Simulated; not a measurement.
# Heat capacity of LaIrSi₃ from its phonons

LaIrSi₃ (space group I4mm, No. 107), with a = 4.255 Å and c = 9.815 Å. The phonons behind the curve were computed with PBEsol from force constants that density-functional perturbation theory gave on 4 × 4 × 4 wavevectors (a plane-wave cutoff of 420 eV and 12 × 12 × 12 k-points), at the computed lattice constants.

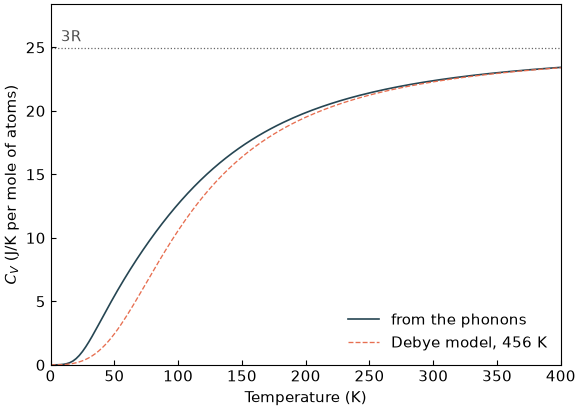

At 300 K the heat capacity is 22.4 J/K per mole of atoms, 90 % of the classical 3R = 24.9. Half of 3R is reached at 98 K and 90 % at 305 K. The highest phonon frequency is 434 cm⁻¹, which corresponds to 624 K: far below that temperature the stiffest modes are hardly excited. The dashed line is a Debye model with 456 K, taken from the second moment of the spectrum. It departs most near 60 K, where it is 3.2 J/K lower than the sum over the computed modes. All of this is harmonic, at constant volume.

The run (DFPT phonons, PBEsol, LaSi3Ir, 5 atoms, k-mesh 12×12×12, cutoff 420 eV, q-mesh 4×4×4) took 23 s on 1 × NVIDIA GB200 with 16 threads of Arm Neoverse V2, shared host.
